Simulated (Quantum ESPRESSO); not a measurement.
# CdS (Hawleyite): Raman and infrared activity, part 3 of 3

Aim: Raman and infrared lines of CdS (Hawleyite).

Quantum ESPRESSO 8.0 development, patched; DFT LDA, scalar-relativistic, plane waves, PseudoDojo norm-conserving pseudopotentials.

So far. Step 5 (Linear response at Γ): The acoustic modes at Γ come out as far as 0.7 cm⁻¹ from zero, where they should vanish, a small numerical error; the Born charges miss their sum rule by 0.027 e, which is fair. The relaxed cell has a = 5.760 Å (conventional setting).

### 6. Modes with the sum rule (continued)

Degenerate modes summed. Lines of the Raman spectrum (strongest = 100):

```
position (cm⁻¹)  lines merged  label  Raman activity, relative
            244             3     T2                       100
```

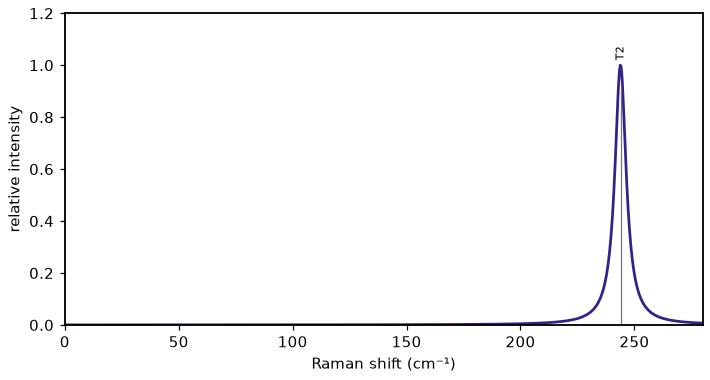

The Raman spectrum, broadened with Lorentzians of width 6 cm⁻¹; bars mark the lines.

Static dielectric tensor (ions relaxed, fixed cell):

```
10.71  0.00  0.00
 0.00 10.71  0.00
 0.00  0.00 10.71
```

The rule moves no optical mode by more than 0.1 cm⁻¹.

### 7. Sum rules set otherwise: a sum rule for molecules or wires on a crystal

This rule also removes rotations, which suits molecules and not a crystal; it is tried to see the harm.

The input, dynmat.in:

```
&input
   fildyn = 'g.dyn'
   asr = 'zero-dim'
   fileig = 'dynmat.eig'
   lperm = .true.
/
```

Run with:

```bash
dynmat.x -in dynmat.in > dynmat.out
```

The log of the run:

```text
[banner, memory and clock lines left out]
Program DYNMAT v.8.0dev

     Reading Dynamical Matrix from file g.dyn
     ...Force constants read
     ...epsilon and Z* read
     ...Raman cross sections read
     Warning: this looks like a crystal, not a molecule in a box: use asr = 'crystal'
     Acoustic Sum Rule: || Z*(ASR) - Z*(orig)|| =    3.290040E-02
     Acoustic Sum Rule: ||dyn(ASR) - dyn(orig)||=    3.176598E-01
     Message from routine dynmat:
     WARNING: the charges keep any dipole. Ignore the strengths of the modes set to zero; with q typed a rigid rotation may get a frequency
     A direction for q was not specified:TO-LO splitting will be absent

     Polarizability (A^3 units)
     multiply by 0.317973 for Clausius-Mossotti correction (not under assume_isolated = 'mt')
        24.460046    0.000000   -0.000000
        -0.000000   24.460046    0.000000
         0.000000    0.000000   24.460046

     IR activities are in (D/A)^2/amu units
     Raman activities are in A^4/amu units
     multiply Raman by 0.010223 for Clausius-Mossotti correction (not under assume_isolated = 'mt')

# mode   [cm-1]    [THz]      IR          Raman   depol.fact
    1     -0.00   -0.0000    0.7269         0.4138    0.7500
    2     -0.00   -0.0000    0.7268         0.4152    0.7500
    3     -0.00   -0.0000    0.0149         0.0075    0.7500
    4      0.00    0.0000    3.5144         1.9125    0.7500
    5      0.00    0.0000    3.7366         2.0335    0.7500
    6    243.89    7.3118    4.3598         2.3908    0.7500

Electronic dielectric permittivity tensor (relative, adimensional)
         7.434760    0.000000   -0.000000
        -0.000000    7.434760    0.000000
         0.000000    0.000000    7.434760

 ... with zone-center polar mode contributions
         8.525595   -1.090835   -1.090835
        -1.090835    8.525595    1.090835
        -1.090835    1.090835    8.525595
```

The job ended after 0.69 s (1 thread of Intel Xeon at 2.70GHz, shared host).

The run ended normally, but on settings that are not sound.

The fault: a sum rule for molecules or wires on a crystal; 2 optical modes are projected out to zero frequency, as if they were rotations, and the static dielectric tensor is spoilt.

For a crystal the rule has to be 'simple' or 'crystal'.

Zone-centre frequencies as printed; negative means imaginary. Modes:

```csv
mode,frequency (cm⁻¹)
1,0
2,0
3,0
4,0
5,0
6,243.9
```

### 8. Modes along a direction of q (1 0 0)

A longitudinal polar mode sets up a macroscopic field that stiffens it; the term hangs on the direction from which q goes to zero.

The input, dynmat.in:

```
&input
   fildyn = 'g.dyn'
   asr = 'simple'
   fileig = 'dynmat.eig'
   q(1) = 1.0
   q(2) = 0.0
   q(3) = 0.0
/
```

Run with:

```bash
dynmat.x -in dynmat.in > dynmat.out
```

The log of the run:

```text
[banner, memory and clock lines left out]
Program DYNMAT v.8.0dev

     Reading Dynamical Matrix from file g.dyn
     ...Force constants read
     ...epsilon and Z* read
     ...Raman cross sections read

     Polarizability (A^3 units)
     multiply by 0.317973 for Clausius-Mossotti correction (not under assume_isolated = 'mt')
        24.460046    0.000000   -0.000000
        -0.000000   24.460046    0.000000
         0.000000    0.000000   24.460046

     IR activities are in (D/A)^2/amu units
     Raman activities are in A^4/amu units
     multiply Raman by 0.010223 for Clausius-Mossotti correction (not under assume_isolated = 'mt')

# mode   [cm-1]    [THz]      IR          Raman   depol.fact
    1     -0.00   -0.0000    0.0000         0.0002    0.7500
    2      0.00    0.0000    0.0000         0.0002    0.7500
    3      0.00    0.0000    0.0000         0.0002    0.7500
    4    243.90    7.3118    4.3598         2.3908    0.7500
    5    243.90    7.3118    4.3598         2.3908    0.7500
    6    292.69    8.7746    4.3598         2.3908    0.7500
```

The job ended after 0.75 s (1 thread).

This step gave:

```
highest mode moved by the LO-TO term : 292.7 cm⁻¹
```

Zone-centre frequencies as printed; negative means imaginary. Modes:

| mode | frequency (cm⁻¹) |
| --- | --- |
| 1 | 0 |
| 2 | 0 |
| 3 | 0 |
| 4 | 243.9 |
| 5 | 243.9 |
| 6 | 292.7 |

The field moves one mode, from 244 to 293 cm⁻¹; the others stay.

### 9. Outcome

```
space group after relaxation                                                            : F-43m
volume per atom                                                                         : 23.9 Å³
gap on the k-mesh                                                                       : 0.942 eV
highest optical zone-centre mode (no LO-TO term)                                        : 243.9 cm⁻¹
highest mode moved by the LO-TO term (probably not converged in the k mesh)             : 292.7 cm⁻¹
mean high-frequency dielectric constant (probably not converged in the k mesh)          : 7.43
largest Born charge in size (third of the trace) (probably not converged in the k mesh) : 2.18 e
mean static dielectric constant (probably not converged in the k mesh)                  : 10.7
imaginary optical modes at the zone centre (no q mesh in this session)                  : none
```

The largest Raman activity of CdS (Hawleyite) lies at 244 cm⁻¹ and the strongest infrared line at 244 cm⁻¹ (transverse modes). At the LDA level the optical modes of CdS (Hawleyite) at the zone centre (no LO-TO term) lie at 244 cm⁻¹. Along the directions run, the highest mode that the macroscopic field moves lies at 293 cm⁻¹. Lattice motion raises the mean dielectric constant from 7.435 to 10.71. The Raman intensities rest on static tensors of the transverse modes; green light lies near or above this gap, where resonance changes them. ε∞, the Born charges and what follows from them are probably not converged in the k mesh. The Lyddane-Sachs-Teller relation holds: (ωLO/ωTO)² is 1.44 and ε₀/ε∞ is 1.44. These are harmonic frequencies at zero temperature: anharmonic shifts and linewidths and thermal expansion are left out. The build is a development version in which the Raman tensors of release 7.5 are mended; dynmat.x leaves out the electro-optic term of LO lines.

[Host names and launcher messages were left out of these logs when they were recorded.]

[Logs are printed without paths, hosts, clocks, repeated set-up lines and the standing remarks that a program may print on its own settings, such as how far it seeks lower states.]

[Hosts, paths, dates, database ids (printed as entryN), source tags and the programs' standing remarks are cut or masked in the printed files.]
